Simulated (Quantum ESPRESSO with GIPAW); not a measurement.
# Strain and the 17O shielding in CaO (Lime)

GIPAW runs (PBEsol, plane-wave PAW from pslibrary 1.0.0 recipes, cutoffs 55 and 330 Ry, one 7×7×7 mesh for all shielding runs; Quantum ESPRESSO with GIPAW, a patched development version; no spin-orbit coupling, no macroscopic shape term) on CaO (Lime), space group Fm-3m before straining. The cell below is strained equally along all axes, and the atoms keep their fractional coordinates.

```xyz
2
Lattice="0.0000 2.4065 2.4065 2.4065 0.0000 2.4065 2.4065 2.4065 0.0000" Properties=species:S:1:pos:R:3 pbc="T T T"
Ca    0.0000    0.0000    0.0000
O     2.4065    2.4065    2.4065
```

The cell is an entry of the Crystallography Open Database.

The bonds are those of O (atom 2; bound to Ca6). One row is withheld.

| strain (%) | mean bond (Å) | σ_iso Ca (ppm) | σ_iso O (ppm) |
| --- | --- | --- | --- |
| -2 | 2.3584 | 932.18 | -175.63 |
| -1.5 | 2.3704 | 937.69 | -172.66 |
| -1 | 2.3824 | ? | ? |
| 0 | 2.4065 | 953.35 | -164.49 |
| +0.5 | 2.4185 | 958.36 | -162.00 |
| +1 | 2.4306 | 963.18 | -159.68 |
| +2 | 2.4546 | 972.46 | -155.33 |

**Task.** Fit σ_iso of O against strain, judge whether a straight line is enough, and predict the withheld row at -1 %.

1. With n = 6: Σx = 0.000, Σy = -989.79, Σx² = 11.5000, Σxy = 58.910.

2. Slope b = (nΣxy − ΣxΣy)/(nΣx² − (Σx)²) = 5.12 ppm per %, intercept a = (Σy − bΣx)/n = -164.97 ppm.

3. Residuals (run less line), in the order of the table: -0.42, -0.01, +0.47, +0.40, +0.16, -0.61 ppm. They bend in one sense; the largest is 3.0 % of the range of σ, so a quadratic term is needed: σ = -164.49 + 5.074 x − 0.248 x², with residuals of 0.02 ppm or less.

4. At -1 % (inside the fitted range) the line gives -170.09 ppm and the parabola -169.81 ppm.

5. The run gives:

| strain (%) | mean bond (Å) | σ_iso Ca (ppm) | σ_iso O (ppm) |
| --- | --- | --- | --- |
| -1 | 2.3824 | 943.04 | -169.80 |

Prediction less run: the line misses by -0.29 ppm, the parabola by -0.01 ppm. By the parabola, a strain of +1 % changes σ of O by +4.83 ppm and one of −1 % by -5.32 ppm; the mean slope is +5.12 ppm per %, or 2.1 ppm for 0.01 Å of mean bond length. The shift moves the opposite way, scaled by the slope of a reference line. Over the table σ of Ca goes from 932.18 to 972.46 ppm. Zero strain is the database's lattice, not this functional's rest cell, and neither cutoff nor mesh was tested for the slopes. The omitted shape term, common to all sites, changes with strain too. This build of gipaw.x prints that it is not audited and that its numbers are no references by themselves. pw.x warned of eigenvalues not converged in some cycles of these runs, which then met the threshold.

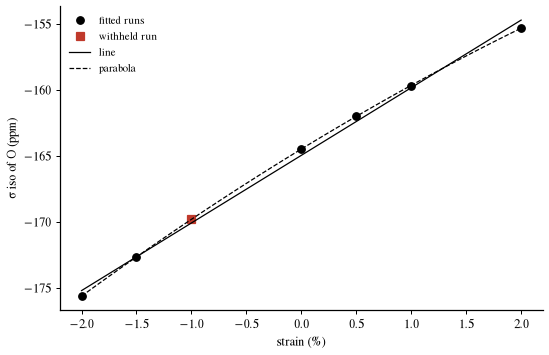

σ_iso of O against strain.

Wall times in the study that this comes from, which may hold more runs than are used here (PBEsol, CaO, 2 atoms, k-mesh 7×7×7, cutoff 55 Ry), all on 4 MPI ranks of Arm Neoverse V2, shared host:

| program | run | runs | wall time |
| --- | --- | --- | --- |
| Quantum ESPRESSO's pw.x | SCF | 7 | 10 to 16 s each |
| Quantum ESPRESSO's gipaw.x | NMR shieldings | 7 | 22 to 27 s each |

Each time is that of one step. Some steps read the files of earlier runs, which need not all be listed here.

[Banner, clock, file and message-heading lines were taken out of the pw.x and gipaw.x logs.]

[Logs are printed without paths, hosts, clocks, repeated set-up lines and the standing remarks that a program may print on its own settings, such as how far it seeks lower states.]

[Hosts, paths, dates, database ids (printed as entryN), source tags and the programs' standing remarks are cut or masked in the printed files.]

[This study's Quantum ESPRESSO runs used a patched development version (8.0dev).]
